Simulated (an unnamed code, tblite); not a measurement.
**The cluster V2B2: which spin state is lowest**

Is the singlet the ground state of the cluster V2B2? Other spin states are computed and compared level by level.

The runs use the unnamed code, Gaussian basis; as each input shows.

Levels to be run: triplet, relaxed (GFN1-xTB, GFN2-xTB, PBE0-D4/def2-TZVP, PBE-D4/def2-TZVP, r2SCAN-D4/def2-TZVP, ωB97M-V/def2-TZVP, PBE-QIDH/def2-TZVP, BHLYP-D4/def2-TZVP, HF/def2-TZVP, revPBE-D4/def2-TZVP, HF/STO-3G, RPA/def2-TZVP); quintet, relaxed (GFN1-xTB, GFN2-xTB, PBE0-D4/def2-TZVP, PBE-D4/def2-TZVP, r2SCAN-D4/def2-TZVP, ωB97M-V/def2-TZVP, PBE-QIDH/def2-TZVP, BHLYP-D4/def2-TZVP, HF/def2-TZVP, revPBE-D4/def2-TZVP, HF/STO-3G, RPA/def2-TZVP); broken-symmetry singlet, at the geometry of the singlet (PBE0-D4/def2-TZVP, PBE-D4/def2-TZVP, r2SCAN-D4/def2-TZVP); the singlet's energies come from earlier runs.

**1. The structure**

The singlet was relaxed beforehand with r2SCAN-D4/def2-SVP. At that level it is the lowest of the isomers that a small search found.

4 atoms, charge 0, spin multiplicity 1.

Atoms are counted from 1 here; the program's logs count them from 0.

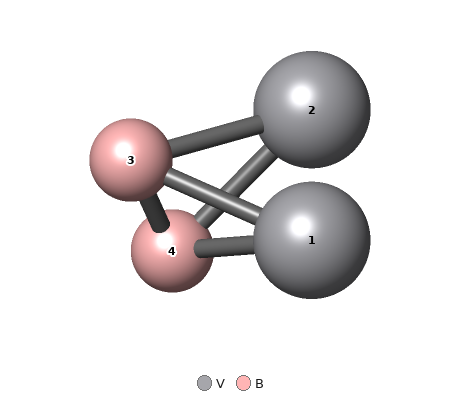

The geometry (vanadium grey, boron pink); atoms are numbered from 1 in the order of the file.

No spin-orbit coupling is included.

**2. Relaxing the triplet**

File in.yaml:

```yaml
crystal:
  periodic: [false, false, false]
  atoms:
    - {symbol: V, position_ang: [-0.909173, 0.060500, -0.869765]}
    - {symbol: V, position_ang: [-0.635477, -0.870923, 0.651323]}
    - {symbol: B, position_ang: [0.423836, 0.960763, 0.512371]}
    - {symbol: B, position_ang: [1.120814, -0.150340, -0.293929]}
basis:
  gaussian: {orbitals: def2-SVP}
magnetization: {spin_polarized: true, initial_magnetization: 2}
hamiltonian: {xc: r2scan, dispersion: d4}
scf: {omitted_lower_state_checks: [starts]}
output: {orbitals: {seedname: orbitals}}
relax: {f_tol: 0.02, max_steps: 100}
```

Run with:

```
dft run in.yaml --threads 4 --pin off --events-out ev --progress --plain --max-ram 3916MiB
```

Log, cut to the lines that bear on the results:

```text
Functional definition: r2SCAN
  name "r2SCAN"
  cite "Furness, Kaplan, Ning, Perdew & Sun, J. Phys. Chem. Lett. 11, 8208 (2020) doi:10.1021/acs.jpclett.0c02405"
  cite "Furness, Kaplan, Ning, Perdew & Sun, J. Phys. Chem. Lett. 11, 9248 (2020) doi:10.1021/acs.jpclett.0c03077"
  parent r2scan
[...]
1072 factors; their error is unknown
[...]
mean field -52711.52957998 eV, -1937.1129829062 hartree, gradient 2.7e-5 eV, S^2 2.404030; 0 other end points of the search recorded, 0 dependent functions left out
[...]
reference -52711.52960697 eV, -1937.1129838981 hartree; 29, 27 occupied and 61, 63 virtual orbitals, 1072 factors
[...]
mean field -52711.79274287 eV, -1937.1226539641 hartree, gradient 8.3e-6 eV, S^2 3.413971; 0 other end points of the search recorded, 0 dependent functions left out
[...]
reference -52711.79277458 eV, -1937.1226551295 hartree; 29, 27 occupied and 61, 63 virtual orbitals, 1072 factors
Total energy: -52711.81487803 eV, -1937.1234674162 hartree
Atom 0 at    -0.832738     0.177642    -0.964957 Å, force    -0.000437     0.000236    -0.000701 eV/Å
Atom 1 at    -0.584619    -0.942519     0.793799 Å, force     0.000123    -0.000229     0.000412 eV/Å
Atom 2 at     0.348635     0.956438     0.501961 Å, force     0.000498    -0.000538    -0.000249 eV/Å
Atom 3 at     1.068722    -0.191561    -0.330803 Å, force    -0.000184     0.000531     0.000538 eV/Å
Dipole moment:    -0.902798    -0.541554    -0.034088 e Å
Checks for a lower state left out: starts
```

Run time: 15 s. Hardware: 4 threads of AMD EPYC 9R45, shared host.

Step by step: (the energy doesn't fall at every step)

| step | energy from step 1 (eV) | largest force component (eV/Å) |
| --- | --- | --- |
| 1 | 0.0000 | 1.0536 |
| 2 | -0.0859 | 1.0264 |
| 3 | -0.2494 | 0.5181 |
| 4 | -0.2373 | 0.5342 |
| 5 | -0.2632 | 0.0402 |
| 6 | -0.2634 | 0.0104 |
| 7 | -0.2634 | 0.0007 |

The force was under the threshold of 0.02 eV/Å already at step 6, but the program went on to step 7.

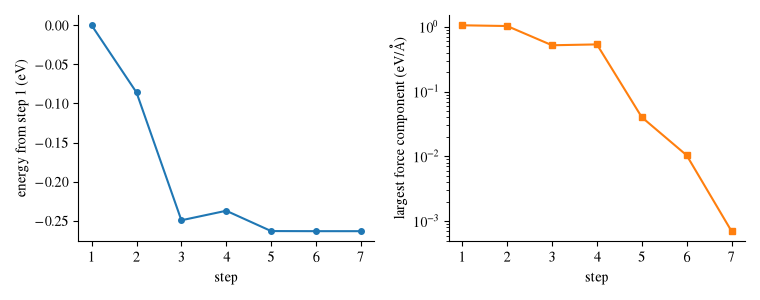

Energy and force, step by step.

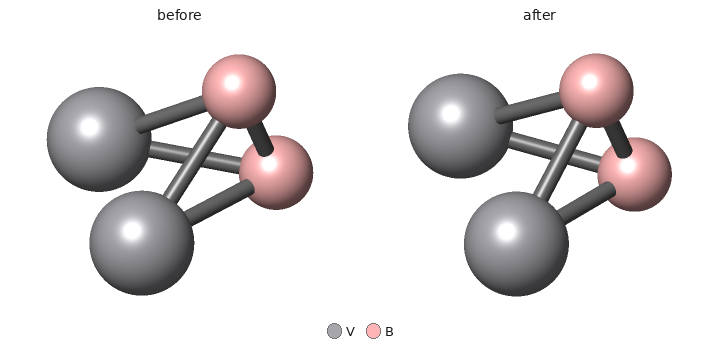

The geometry before (left) and after (right).

Distances of close pairs at the start and the end, largest changes first:

| bond | before (Å) | after (Å) | change (Å) |
| --- | --- | --- | --- |
| V1–V2 | 1.804 | 2.100 | +0.295 |
| V1–B3 | 2.121 | 2.038 | -0.083 |
| V1–B4 | 2.121 | 2.038 | -0.082 |
| B3–B4 | 1.540 | 1.591 | +0.051 |
| V2–B3 | 2.121 | 2.136 | +0.015 |
| V2–B4 | 2.121 | 2.136 | +0.015 |

**3. Triplet, first pass, PBE0-D4/def2-SVP**

start.molden holds the orbitals of an earlier run on this state, given as this run's starting guess.

File in.yaml:

```yaml
crystal:
  periodic: [false, false, false]
  atoms:
    - {symbol: V, position_ang: [-0.832738, 0.177642, -0.964957]}
    - {symbol: V, position_ang: [-0.584619, -0.942519, 0.793799]}
    - {symbol: B, position_ang: [0.348635, 0.956438, 0.501961]}
    - {symbol: B, position_ang: [1.068722, -0.191561, -0.330803]}
basis:
  gaussian: {orbitals: def2-SVP, initial_orbitals: start.molden}
magnetization: {spin_polarized: true, initial_magnetization: 2}
hamiltonian: {xc: pbe0, dispersion: d4}
output: {orbitals: {seedname: orbitals}}
```

Launched as before.

Log, cut to the lines that bear on the results:

```text
Functional definition: PBE0
  name "PBE0"
  cite "Adamo & Barone, J. Chem. Phys. 110, 6158 (1999) doi:10.1063/1.478522"
  cite "Perdew, Burke & Ernzerhof, Phys. Rev. Lett. 77, 3865 (1996) doi:10.1103/PhysRevLett.77.3865"
  parent pbe
[...]
989 factors; integrals over basis functions are off by at most 6.4e-4 eV
[...]
mean field -52699.84424670 eV, -1936.6835548287 hartree, gradient 2.8e-5 eV, S^2 3.757832; 15 other end points of the search recorded, 0 dependent functions left out
reference -52699.84428272 eV, -1936.6835561524 hartree; 29, 27 occupied and 61, 63 virtual orbitals, 989 factors
Total energy: -52699.94734214 eV, -1936.6873435164 hartree
```

Run time: 16 s. Hardware: 4 threads of AMD EPYC 9R45, shared host.

From the report: HOMO -5.05 eV, LUMO -2.15 eV (over both spins); ⟨S²⟩ 3.758 (pure: 2.00); the next solution that the search met lies 0.161 eV higher. Doubts: spin contamination.

**4. Triplet, GFN1-xTB**

Tight binding, by tblite at 300 K electronic temperature and without a spin-polarisation term:

```python
tblite.interface.Calculator('GFN1-xTB', numbers, positions, charge=0, uhf=2).singlepoint()
```

Energy -148.3967 eV.

**5. Triplet, GFN2-xTB**

Tight binding, by tblite at 300 K electronic temperature and without a spin-polarisation term:

```python
tblite.interface.Calculator('GFN2-xTB', numbers, positions, charge=0, uhf=2).singlepoint()
```

Energy -163.8037 eV.

**6. Triplet, PBE0-D4/def2-TZVP**

in.yaml: that of step 3 with these lines changed.

```diff
@@ -8,5 +8,6 @@
 basis:
-  gaussian: {orbitals: def2-SVP, initial_orbitals: start.molden}
+  gaussian: {orbitals: def2-TZVP, initial_orbitals: start.molden}
 magnetization: {spin_polarized: true, initial_magnetization: 2}
 hamiltonian: {xc: pbe0, dispersion: d4}
+scf: {omitted_lower_state_checks: [starts]}
 output: {orbitals: {seedname: orbitals}}
```

Launched as before.

Log, cut to the lines that bear on the results:

```text
Functional definition: PBE0
  name "PBE0"
  cite "Adamo & Barone, J. Chem. Phys. 110, 6158 (1999) doi:10.1063/1.478522"
  cite "Perdew, Burke & Ernzerhof, Phys. Rev. Lett. 77, 3865 (1996) doi:10.1103/PhysRevLett.77.3865"
  parent pbe
[...]
1352 factors; their error is unknown
[...]
mean field -52708.18477077 eV, -1936.9900634349 hartree, gradient 2.2e-5 eV, S^2 3.744077; 0 other end points of the search recorded, 0 dependent functions left out
reference -52708.18479972 eV, -1936.9900644988 hartree; 29, 27 occupied and 123, 125 virtual orbitals, 1352 factors
Total energy: -52708.28785914 eV, -1936.9938518627 hartree
Checks for a lower state left out: starts
```

It took 3 s on 4 threads of AMD EPYC 9R45, shared host; peak memory 0.57 GiB.

HOMO -5.30 eV, LUMO -2.46 eV (over both spins); ⟨S²⟩ 3.744 (pure: 2.00). Doubts: spin contamination.

**7. Triplet, PBE-D4/def2-TZVP**

in.yaml: that of step 6 with these lines changed.

```diff
@@ -10,3 +10,3 @@
 magnetization: {spin_polarized: true, initial_magnetization: 2}
-hamiltonian: {xc: pbe0, dispersion: d4}
+hamiltonian: {xc: pbe, dispersion: d4}
 scf: {omitted_lower_state_checks: [starts]}
```

The command is unchanged.

Log, cut to the lines that bear on the results:

```text
Functional definition: PBE
  name "PBE"
  cite "Perdew, Burke & Ernzerhof, Phys. Rev. Lett. 77, 3865 (1996) doi:10.1103/PhysRevLett.77.3865"
  parent pbe
[...]
1206 factors; their error is unknown
[...]
mean field -52708.90841129 eV, -1937.0166567334 hartree, gradient 2.1e-5 eV, S^2 2.598065; 0 other end points of the search recorded, 0 dependent functions left out
reference -52708.90844875 eV, -1937.0166581103 hartree; 29, 27 occupied and 123, 125 virtual orbitals, 1206 factors
Total energy: -52709.03187079 eV, -1937.0211937864 hartree
Checks for a lower state left out: starts
```

It took 1.6 s on 4 threads of AMD EPYC 9R45, shared host.

HOMO -4.15 eV, LUMO -3.65 eV (over both spins); ⟨S²⟩ 2.598 (pure: 2.00). Doubts: spin contamination.

**8. Triplet, r2SCAN-D4/def2-TZVP**

in.yaml: that of step 7 with these lines changed.

```diff
@@ -10,3 +10,3 @@
 magnetization: {spin_polarized: true, initial_magnetization: 2}
-hamiltonian: {xc: pbe, dispersion: d4}
+hamiltonian: {xc: r2scan, dispersion: d4}
 scf: {omitted_lower_state_checks: [starts]}
```

The command is unchanged.

Log, cut to the lines that bear on the results:

```text
Functional definition: r2SCAN
  name "r2SCAN"
  cite "Furness, Kaplan, Ning, Perdew & Sun, J. Phys. Chem. Lett. 11, 8208 (2020) doi:10.1021/acs.jpclett.0c02405"
  cite "Furness, Kaplan, Ning, Perdew & Sun, J. Phys. Chem. Lett. 11, 9248 (2020) doi:10.1021/acs.jpclett.0c03077"
  parent r2scan
[...]
1206 factors; their error is unknown
[...]
mean field -52720.07391674 eV, -1937.4269814905 hartree, gradient 3.1e-6 eV, S^2 3.400015; 0 other end points of the search recorded, 0 dependent functions left out
reference -52720.07393922 eV, -1937.4269823169 hartree; 29, 27 occupied and 123, 125 virtual orbitals, 1206 factors
Total energy: -52720.09604267 eV, -1937.4277946035 hartree
Checks for a lower state left out: starts
```

It took 3.2 s on 4 threads of AMD EPYC 9R45, shared host.

From the report: HOMO -4.62 eV, LUMO -3.34 eV (over both spins); ⟨S²⟩ 3.400 (pure: 2.00). Doubts: spin contamination.

**9. Triplet, ωB97M-V/def2-TZVP**

in.yaml: that of step 8 with these lines changed.

```diff
@@ -10,3 +10,3 @@
 magnetization: {spin_polarized: true, initial_magnetization: 2}
-hamiltonian: {xc: r2scan, dispersion: d4}
+hamiltonian: {xc: {name: wB97M-V}}
 scf: {omitted_lower_state_checks: [starts]}
```

The command is unchanged.

Log, cut to the lines that bear on the results:

```text
Functional definition: wB97M-V
  name "wB97M-V"
  cite "Mardirossian & Head-Gordon, J. Chem. Phys. 144, 214110 (2016) doi:10.1063/1.4952647"
  cite "Becke, J. Chem. Phys. 107, 8554 (1997) doi:10.1063/1.475007"
  cite "Vydrov & Van Voorhis, J. Chem. Phys. 133, 244103 (2010) doi:10.1063/1.3521275"
  # Of w^i u^j: cxij and so on, Table III.
[...]
  gx(w, u) = 1 - cx + cx01*u + cx10*w
[...]
1244 factors; their error is unknown
242 factors; integrals over basis functions are off by at most 6.2e-6 eV
[...]
mean field -52716.59946948 eV, -1937.2992979088 hartree, gradient 7.2e-6 eV, S^2 3.789657; 0 other end points of the search recorded, 0 dependent functions left out
reference -52716.59951189 eV, -1937.2992994676 hartree; 29, 27 occupied and 123, 125 virtual orbitals, 1244 factors
Total energy: -52716.59951189 eV, -1937.2992994676 hartree
Checks for a lower state left out: starts
```

It took 17 s on 4 threads of AMD EPYC 9R45, shared host; peak memory 1 GiB.

From the report: HOMO -7.07 eV, LUMO -0.91 eV (over both spins); ⟨S²⟩ 3.790 (pure: 2.00). Doubts: spin contamination.

**10. Triplet, PBE-QIDH/def2-TZVP**

in.yaml: that of step 9 with these lines changed.

```diff
@@ -10,4 +10,3 @@
 magnetization: {spin_polarized: true, initial_magnetization: 2}
-hamiltonian: {xc: {name: wB97M-V}}
+hamiltonian: {xc: {name: PBE-QIDH}}
 scf: {omitted_lower_state_checks: [starts]}
-output: {orbitals: {seedname: orbitals}}
```

Same command.

Log, cut to the lines that bear on the results:

```text
Functional definition: PBE-QIDH
  name "PBE-QIDH"
  cite "Brémond, Sancho-García, Pérez-Jiménez & Adamo, J. Chem. Phys. 141, 031101 (2014) doi:10.1063/1.4890314"
  cite "Perdew, Burke & Ernzerhof, Phys. Rev. Lett. 77, 3865 (1996) doi:10.1103/PhysRevLett.77.3865"
[...]
1176 factors; integrals over basis functions are off by at most 7.5e-4 eV
[...]
mean field -52689.31053600 eV, -1936.2964481006 hartree, gradient 3.7e-6 eV, S^2 4.632395; 0 other end points of the search recorded, 0 dependent functions left out
12 core orbitals not correlated: weight in the atoms' cores, before any rotation towards them, 1.000 or more for the frozen orbitals, at most 0.000 for the correlated occupied ones
reference -52689.31054823 eV, -1936.2964485500 hartree; 17, 15 occupied and 123, 125 virtual orbitals, 1176 factors
second order -29.55093169 eV of doubles, -0.00000000 eV of singles
Total energy: -52699.16085879 eV, -1936.6584407863 hartree
Checks for a lower state left out: starts
```

Run time: 4.3 s. Hardware: 4 threads of AMD EPYC 9R45, shared host.

Report: ⟨S²⟩ 4.632 (pure: 2.00). Doubts: spin contamination.

**11. Triplet, BHLYP-D4/def2-TZVP**

in.yaml: that of step 10 with these lines changed.

```diff
@@ -10,3 +10,4 @@
 magnetization: {spin_polarized: true, initial_magnetization: 2}
-hamiltonian: {xc: {name: PBE-QIDH}}
+hamiltonian: {xc: {name: BHLYP}, dispersion: d4}
 scf: {omitted_lower_state_checks: [starts]}
+output: {orbitals: {seedname: orbitals}}
```

The command is unchanged.

Log, cut to the lines that bear on the results:

```text
Functional definition: BHLYP
  name "BHLYP"
  cite "Becke, J. Chem. Phys. 98, 1372 (1993) doi:10.1063/1.464304"
  cite "Becke, Phys. Rev. A 38, 3098 (1988) doi:10.1103/PhysRevA.38.3098"
  cite "Lee, Yang & Parr, Phys. Rev. B 37, 785 (1988) doi:10.1103/PhysRevB.37.785"
[...]
1490 factors; their error is unknown
[...]
mean field -52717.34496600 eV, -1937.3266944007 hartree, gradient 1.1e-5 eV, S^2 4.243096; 0 other end points of the search recorded, 0 dependent functions left out
reference -52717.34510259 eV, -1937.3266994204 hartree; 29, 27 occupied and 123, 125 virtual orbitals, 1490 factors
Total energy: -52717.56147468 eV, -1937.3346509480 hartree
Checks for a lower state left out: starts
```

Wall time 5.5 s (4 threads of AMD EPYC 9R45, shared host); peak memory 0.81 GiB.

From the report: HOMO -5.90 eV, LUMO -1.50 eV (over both spins); ⟨S²⟩ 4.243 (pure: 2.00). Doubts: spin contamination.

**12. Triplet, HF/def2-TZVP**

in.yaml: that of step 11 with these lines changed.

```diff
@@ -10,3 +10,3 @@
 magnetization: {spin_polarized: true, initial_magnetization: 2}
-hamiltonian: {xc: {name: BHLYP}, dispersion: d4}
+hamiltonian: {xc: hf}
 scf: {omitted_lower_state_checks: [starts]}
```

Launched as before.

Log, cut to the lines that bear on the results:

```text
Functional definition: HF
  name "HF"
  cite "Fock, Z. Phys. 61, 126 (1930) doi:10.1007/BF01340294"
  parent pbe
[...]
1668 factors; their error is unknown
[...]
mean field -52650.98942297 eV, -1934.8881731716 hartree, gradient 1.1e-5 eV, S^2 4.914807; 0 other end points of the search recorded, 0 dependent functions left out
reference -52650.98942297 eV, -1934.8881731716 hartree; 29, 27 occupied and 123, 125 virtual orbitals, 1668 factors
Total energy: -52650.98942297 eV, -1934.8881731716 hartree
Checks for a lower state left out: starts
```

Wall time 2.7 s (4 threads of AMD EPYC 9R45, shared host); peak memory 0.74 GiB.

Report: HOMO -7.33 eV, LUMO 0.30 eV (over both spins); ⟨S²⟩ 4.915 (pure: 2.00). Doubts: spin contamination.

(Part 1 of 3 ends here.)
